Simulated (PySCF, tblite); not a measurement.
# C12H9F: NMR shifts, part 1 of 2

Aim: compute the NMR shifts of C12H9F (`Fc1ccccc1-c1ccccc1`).

Computed with tblite 0.8.0 and PySCF 2.14.0 and routines of our own; the level stands in each step. Atoms count from 0.

**Experimental background.**

G. Saielli, R. Bini, A. Bagno, Computational 19F NMR. 2. Organic compounds, RSC Adv. 2014, ESI (exp. from Berger-Braun-Kalinowski 1994 and Everett 1995) reports: 19F shift of F0 against CFCl3 (phase not stated) -118.6 ppm.

The runs below are set against these values where they give the same quantity.

## 1. The system as given

22 atoms, charge 0, multiplicity 1; geometry from: force field, distance geometry or constructed start.

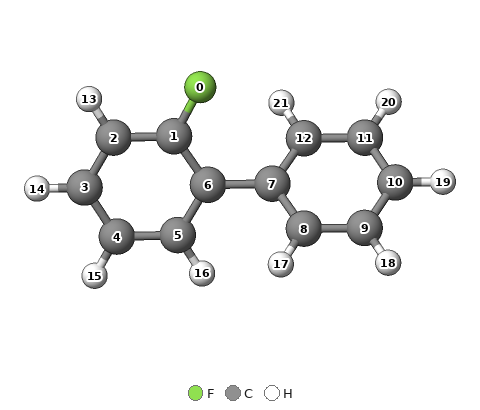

The starting geometry (fluorine green, carbon grey, hydrogen white).

## 2. Relaxing the molecule with GFN2-xTB

The job: settings as JSON, then the geometry in Å.

```
{"job": {"kind": "relax", "xc": "GFN2-xTB", "basis": "xTB"}, "charge": 0, "multiplicity": 1}
F     -0.744100     2.317300     0.682200
C     -1.428700     1.225900     0.297400
C     -2.812200     1.299500     0.258500
C     -3.563200     0.193300    -0.128600
C     -2.911000    -0.997300    -0.451200
C     -1.516700    -1.068300    -0.407300
C     -0.738700     0.044500    -0.025000
C      0.735600    -0.040900     0.028700
C      1.377600    -1.097100     0.704100
C      2.766500    -1.185600     0.746100
C      3.546200    -0.224700     0.104600
C      2.931700     0.825500    -0.568700
C      1.536300     0.916300    -0.602200
H     -3.305500     2.233100     0.518300
H     -4.649400     0.250300    -0.160700
H     -3.487900    -1.867100    -0.750600
H     -1.027400    -1.999800    -0.681600
H      0.787800    -1.854900     1.221400
H      3.244200    -2.001800     1.280600
H      4.635200    -0.290000     0.141400
H      3.535400     1.586200    -1.064300
H      1.082200     1.747100    -1.143500
```

Started as:

```bash
> OMP_NUM_THREADS=2 python large_run.py task.json out
```

One launch serves the whole session: the jobs run in the order shown.

Standard output:

```text
step      E/eV     max force
  0    -952.20539    0.753
  1    -952.23414    0.360
  2    -952.25063    0.304
  3    -952.25912    0.175
  4    -952.26152    0.097
  5    -952.26330    0.127
  6    -952.26511    0.176
  7    -952.26796    0.167
  8    -952.27057    0.114
  9    -952.27230    0.093
 10    -952.27317    0.062
 11    -952.27367    0.046
 12    -952.27393    0.025
 13    -952.27403    0.024
 14    -952.27407    0.019
```

Relaxation path:

| step | energy from step 0 (eV) | largest force (eV/Å) |
| --- | --- | --- |
| 0 | 0.0000 | 0.7535 |
| 1 | -0.0288 | 0.3607 |
| 2 | -0.0452 | 0.3037 |
| 3 | -0.0537 | 0.1745 |
| 4 | -0.0561 | 0.0961 |
| 5 | -0.0579 | 0.1269 |
| 6 | -0.0597 | 0.1758 |
| 7 | -0.0626 | 0.1675 |
| 8 | -0.0652 | 0.1140 |
| 9 | -0.0669 | 0.0930 |
| 10 | -0.0678 | 0.0628 |
| 11 | -0.0683 | 0.0455 |
| 12 | -0.0685 | 0.0246 |
| 13 | -0.0686 | 0.0236 |
| 14 | -0.0687 | 0.0188 |

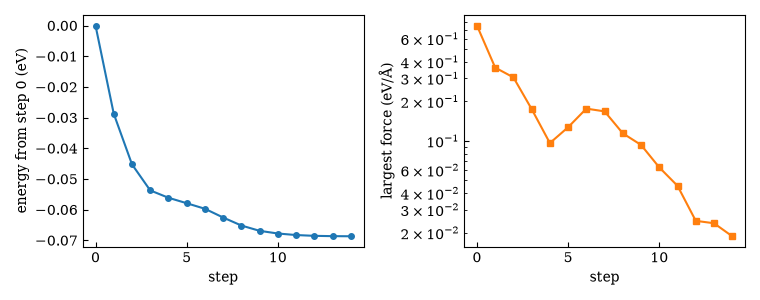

Energy and force, step by step.

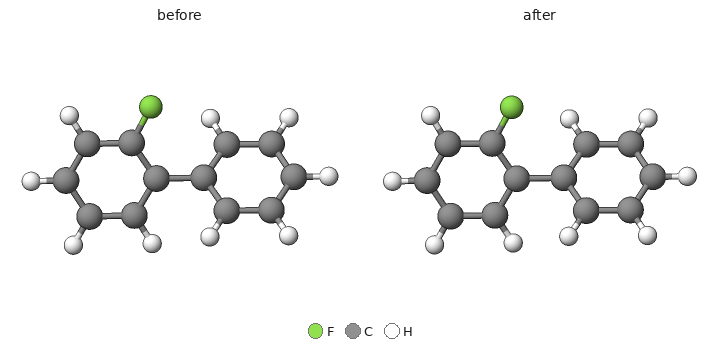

Before and after, at one scale.

Distances of close pairs at the start and the end, largest changes first:

| bond | before (Å) | after (Å) | change (Å) |
| --- | --- | --- | --- |
| C5–C6 | 1.411 | 1.393 | -0.018 |
| C7–C8 | 1.409 | 1.392 | -0.016 |
| C11–C12 | 1.399 | 1.383 | -0.016 |
| C4–C5 | 1.397 | 1.383 | -0.014 |
| C1–C6 | 1.406 | 1.392 | -0.013 |
| C10–H19 | 1.092 | 1.080 | -0.012 |
| C12–H21 | 1.091 | 1.080 | -0.011 |
| C8–H17 | 1.091 | 1.081 | -0.010 |

The end geometry stands in the next job.

## 3. Relaxing the molecule at PBE0-D3(BJ)/def2-SVP

The job: settings as JSON, then the geometry in Å.

```
{"job": {"xc": "PBE0", "basis": "def2-SVP", "d3": "d3bj", "grid": 1, "kind": "geom"}, "charge": 0, "multiplicity": 1}
F     -0.720001     2.302144     0.676260
C     -1.414284     1.208015     0.290651
C     -2.792538     1.297107     0.252614
C     -3.528900     0.187443    -0.123397
C     -2.879340    -0.992125    -0.448462
C     -1.499571    -1.065370    -0.393641
C     -0.731505     0.036778    -0.026037
C      0.738034    -0.043790     0.023742
C      1.357765    -1.095184     0.693286
C      2.736982    -1.178044     0.739222
C      3.512523    -0.219473     0.108140
C      2.902934     0.827329    -0.562620
C      1.523916     0.919392    -0.601396
H     -3.265977     2.229541     0.518601
H     -4.605920     0.245070    -0.161160
H     -3.450162    -1.858557    -0.747910
H     -0.995380    -1.983406    -0.656936
H      0.751838    -1.835694     1.195584
H      3.208614    -1.992148     1.270424
H      4.589888    -0.287875     0.139883
H      3.503467     1.576041    -1.058352
H      1.051368     1.734440    -1.129006
```

Standard output:

```text
step   0  E = -561.51356547  max force = 0.014848
step   1  E = -561.51595885  max force = 0.003028
step   2  E = -561.51609166  max force = 0.000919
step   3  E = -561.51610089  max force = 0.001391
step   4  E = -561.51614089  max force = 0.000991
step   5  E = -561.51614332  max force = 0.000755
step   6  E = -561.51614779  max force = 0.000173
optimisation converged
```

Run time: 2.3 min. Hardware: 2 threads of Intel Xeon Platinum 8259CL at 2.50GHz, shared host; peak memory 1.2 GiB.

Relaxation path:

| step | energy from step 0 (eV) | largest force component (eV/Å) |
| --- | --- | --- |
| 0 | 0.0000 | 0.7635 |
| 1 | -0.0651 | 0.1557 |
| 2 | -0.0687 | 0.0473 |
| 3 | -0.0690 | 0.0715 |
| 4 | -0.0701 | 0.0510 |
| 5 | -0.0701 | 0.0388 |
| 6 | -0.0703 | 0.0089 |

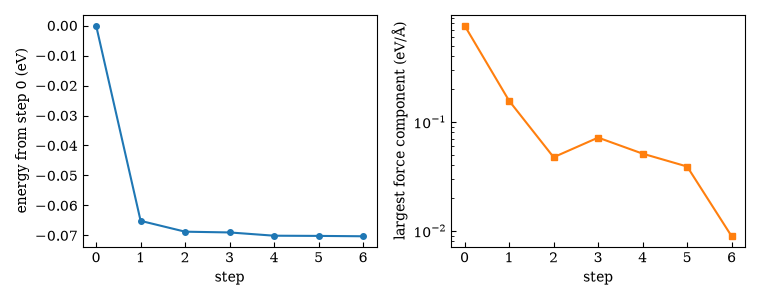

Energy and force, step by step.

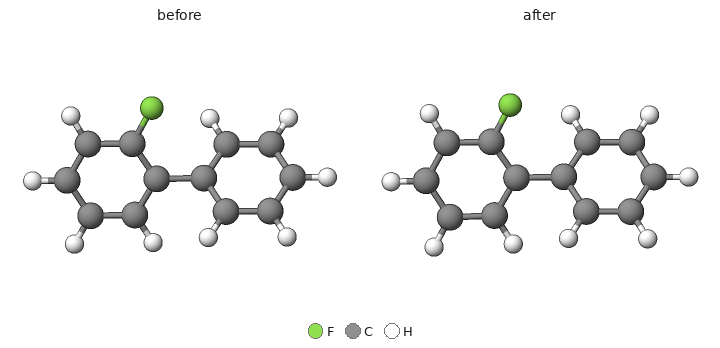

The geometry before (left) and after (right).

Distances of close pairs at the start and the end, largest changes first:

| bond | before (Å) | after (Å) | change (Å) |
| --- | --- | --- | --- |
| F0–C1 | 1.352 | 1.335 | -0.017 |
| C3–H14 | 1.079 | 1.092 | +0.013 |
| C10–H19 | 1.080 | 1.093 | +0.013 |
| C2–H13 | 1.079 | 1.092 | +0.013 |
| C5–H16 | 1.080 | 1.092 | +0.012 |
| C11–H20 | 1.080 | 1.093 | +0.012 |
| C9–H18 | 1.080 | 1.093 | +0.012 |
| C4–H15 | 1.080 | 1.092 | +0.012 |

The next job starts from the end point, and lists it.

| at the end point | value |
| --- | --- |
| point group (found at 0.08 Å tolerance) | C1 |
| rotational constants (GHz, main isotopes) | 1.897, 0.533, 0.436 |
| dipole moment (D) | 1.12 |

## 4. NMR shifts: GIAO PBE0/pcSseg-2

The job: settings as JSON, then the geometry in Å.

```
{"job": {"kind": "nmr", "xc": "PBE0", "basis": "pcSseg-2", "pop": true}, "charge": 0, "multiplicity": 1}
F     -0.283589     2.882799     0.536771
C     -0.958406     1.760845     0.277292
C     -2.344785     1.828988     0.248373
C     -3.080814     0.674987    -0.004942
C     -2.418727    -0.531860    -0.224232
C     -1.028431    -0.577312    -0.186837
C     -0.256225     0.567242     0.064492
C      1.220896     0.495669     0.117305
C      1.847625    -0.599842     0.729139
C      3.235484    -0.703017     0.764293
C      4.025527     0.289778     0.187505
C      3.415377     1.385609    -0.421052
C      2.027965     1.490724    -0.454669
H     -2.824316     2.792221     0.432195
H     -4.171663     0.722619    -0.033061
H     -2.986406    -1.441031    -0.432780
H     -0.511289    -1.520100    -0.379406
H      1.235677    -1.371081     1.203044
H      3.702491    -1.561529     1.253024
H      5.114948     0.211400     0.214872
H      4.026286     2.167826    -0.878149
H      1.561795     2.350569    -0.937315
```

Method: GIAO PBE0/pcSseg-2 NMR shielding, non-relativistic, gas phase.

Standard output:

```text
start: PBE on a coarse grid of 18823 points
cycle   1  E = -561.9089439707  dE =  1.828e+00  |g| = 7.698e-01  |ddm| = 4.109e+00
cycle   2  E = -561.7024208608  dE =  2.065e-01  |g| = 1.210e+00  |ddm| = 2.388e+00
cycle   3  E = -562.0348850135  dE = -3.325e-01  |g| = 2.538e-01  |ddm| = 1.583e+00
cycle   4  E = -562.0499209641  dE = -1.504e-02  |g| = 1.097e-01  |ddm| = 4.054e-01
cycle   5  E = -562.0530720147  dE = -3.151e-03  |g| = 3.863e-02  |ddm| = 1.648e-01
cycle   6  E = -562.0534081086  dE = -3.361e-04  |g| = 1.475e-02  |ddm| = 4.889e-02
cycle   7  E = -562.0534531513  dE = -4.504e-05  |g| = 6.628e-03  |ddm| = 1.854e-02
final grid: 177571 points
cycle   8  E = -562.0923129151  dE = -8.029e-03  |g| = 5.282e-02  |ddm| = 7.316e-01
cycle   9  E = -562.0919458143  dE =  3.671e-04  |g| = 7.221e-02  |ddm| = 1.128e-01
cycle  10  E = -562.0928703742  dE = -9.246e-04  |g| = 8.539e-03  |ddm| = 6.683e-02
cycle  11  E = -562.0928819968  dE = -1.162e-05  |g| = 3.429e-03  |ddm| = 1.396e-02
cycle  12  E = -562.0928851828  dE = -3.186e-06  |g| = 1.341e-03  |ddm| = 5.184e-03
cycle  13  E = -562.0928851283  dE =  5.454e-08  |g| = 4.964e-04  |ddm| = 2.021e-03
cycle  14  E = -562.0928863214  dE = -1.193e-06  |g| = 9.784e-05  |ddm| = 1.097e-03
converged SCF energy = -562.0928863214

GIAO shielding tensors (ppm)
atom      isotropic    diamagn.    paramagn.     s11        s22        s33       span
  0 F      296.100     470.554    -174.454    218.400    273.167    396.733    178.333
  1 C       12.068     254.081    -242.013    -71.655     26.261     81.599    153.254
  2 C       59.399     256.934    -197.535    -30.327     45.146    163.379    193.707
  3 C       46.053     251.925    -205.873    -64.296     31.734    170.721    235.017
  4 C       51.348     255.181    -203.833    -60.916     41.030    173.930    234.845
  5 C       43.406     259.891    -216.486    -59.962     30.525    159.655    219.617
  6 C       44.173     253.283    -209.110    -25.380      2.583    155.315    180.696
  7 C       36.984     248.155    -211.171    -64.522     10.930    164.545    229.067
  8 C       45.963     260.094    -214.131    -60.844     34.781    163.951    224.794
  9 C       45.867     253.398    -207.531    -69.752     34.322    173.031    242.783
 10 C       47.126     251.384    -204.258    -67.107     33.635    174.851    241.958
 11 C       46.740     251.978    -205.238    -67.240     33.924    173.537    240.778
 12 C       43.704     259.259    -215.555    -62.915     26.173    167.854    230.769
 13 H       23.933      29.955      -6.022     20.596     23.770     27.434      6.838
 14 H       23.712      27.711      -3.999     20.381     24.078     26.677      6.296
 15 H       23.835      31.654      -7.820     20.424     23.996     27.084      6.661
 16 H       23.488      36.887     -13.399     18.990     22.217     29.257     10.267
 17 H       23.518      36.328     -12.810     19.105     22.047     29.402     10.297
 18 H       23.533      29.906      -6.373     20.099     23.399     27.101      7.002
 19 H       23.654      25.731      -2.077     20.471     23.713     26.779      6.308
 20 H       23.570      28.165      -4.595     20.114     23.510     27.087      6.973
 21 H       23.110      34.187     -11.077     18.118     21.615     29.596     11.478
```

It took 81 s on 2 threads of Intel Xeon Platinum 8259CL at 2.50GHz, shared host; peak memory 1.4 GiB.

Shifts follow as δ = σ(reference) − σ, with reference shieldings (ppm) from runs at the same level and on the same kind of geometry: 1H TMS 31.25, 13C TMS 184.1, 19F CFCl3 175.8. The references are single molecules in the gas phase, so shifts against H2O, NH3, PH3, H3PO4 or CFCl3 are not on the usual liquid scales and can be off by tens of ppm. Atoms listed in one row are averaged.

| atoms | environment | σ (ppm) | δ (ppm) | measured |
| --- | --- | --- | --- | --- |
| C1 | aromatic carbon bearing fluorine | 12.1 | 172.1 | – |
| C7 | substituted aromatic carbon | 37.0 | 147.1 | – |
| C5 | aromatic CH | 43.4 | 140.7 | – |
| C6 | substituted aromatic carbon | 44.2 | 140.0 | – |
| C8, C12 | aromatic CH | 44.8 | 139.3 | – |
| C3 | aromatic CH | 46.1 | 138.1 | – |
| C9, C11 | aromatic CH | 46.3 | 137.8 | – |
| C10 | aromatic CH | 47.1 | 137.0 | – |
| C4 | aromatic CH | 51.3 | 132.8 | – |
| C2 | aromatic CH | 59.4 | 124.7 | – |
| H17, H21 | hydrogen on an aromatic CH | 23.31 | 7.93 | – |
| H16 | hydrogen on an aromatic CH | 23.49 | 7.76 | – |
| H18, H20 | hydrogen on an aromatic CH | 23.55 | 7.69 | – |
| H19 | hydrogen on an aromatic CH | 23.65 | 7.59 | – |
| H14 | hydrogen on an aromatic CH | 23.71 | 7.53 | – |
| H15 | hydrogen on an aromatic CH | 23.83 | 7.41 | – |
| H13 | hydrogen on an aromatic CH | 23.93 | 7.31 | – |
| F0 | aryl fluorine | 296.1 | -120.3 | -118.6 |

Sources of the measured values: G. Saielli, R. Bini, A. Bagno, Computational 19F NMR. 2. Organic compounds, RSC Adv. 2014, ESI (exp. from Berger-Braun-Kalinowski 1994 and Everett 1995), against CFCl3.

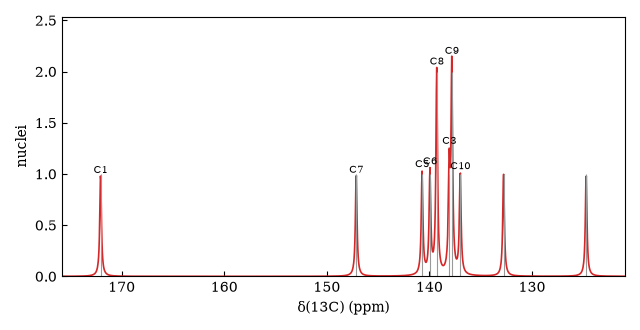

13C lines at the computed shifts, without couplings. Lines are broadened to a width of 0.19 ppm (Lorentzian).

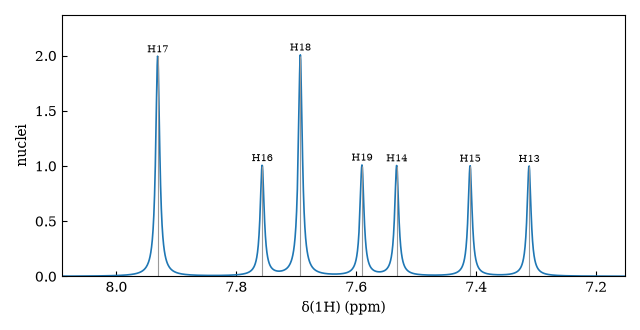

1H lines at the computed shifts, without couplings. Lines are broadened to a width of 0.01 ppm (Lorentzian).

The run also stored atomic charges by several schemes (e):

| atoms | Mulliken | IAO | Hirshfeld | ESP fit |
| --- | --- | --- | --- | --- |
| F0 | -0.27 | -0.27 | -0.07 | -0.22 |
| C1 | 0.34 | 0.30 | 0.09 | 0.46 |
| C2 | -0.14 | -0.19 | -0.07 | -0.35 |
| C3 | 0.05 | -0.14 | -0.05 | -0.02 |
| C4 | -0.05 | -0.16 | -0.06 | -0.26 |
| C5 | -0.15 | -0.14 | -0.05 | 0.00 |
| C6 | 0.09 | -0.04 | -0.02 | -0.27 |
| C7 | 0.27 | 0.00 | -0.01 | 0.24 |
| C8, C12 | -0.15 | -0.15 | -0.05 | -0.18 |
| C9, C11 | -0.04 | -0.15 | -0.05 | -0.14 |
| C10 | 0.01 | -0.15 | -0.05 | -0.11 |

ESP fit charges:

F0 -0.22; C1 0.46; C2 -0.35; C3 -0.02; C4 -0.26; C5 0.00; C6 -0.27; C7 0.24; C8 -0.16; C9 -0.16; C10 -0.11; C11 -0.13; C12 -0.19; H13 0.18; H14 0.12; H15 0.15; H16 0.10; H17 0.12; H18 0.13; H19 0.12; H20 0.13; H21 0.14

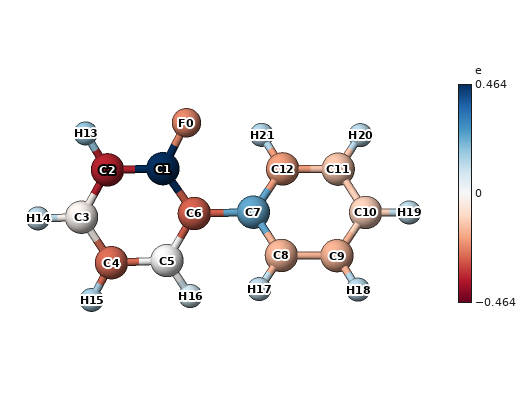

ESP fit charges, as colours on the atoms.

Mayer bond orders: F0–C1 0.82, C1–C2 1.51, C2–C3 1.36, C3–C4 1.40, C4–C5 1.47, C5–C6 1.33, C6–C7 0.85, C7–C8 1.42, C8–C9 1.46, C9–C10 1.41, C10–C11 1.40, C11–C12 1.47, C6–C1 1.51, C12–C7 1.41.

Ring of atoms C1, C2, C3, C4, C5, C6: NICS(0) -9.6, NICS(1) -9.5, NICS(1)zz -26.4 ppm (means of both faces).

Ring of atoms C7, C8, C9, C10, C11, C12: NICS(0) -7.8, NICS(1) -9.4, NICS(1)zz -27.6 ppm (means of both faces).

(Continued in part 2 of 2.)
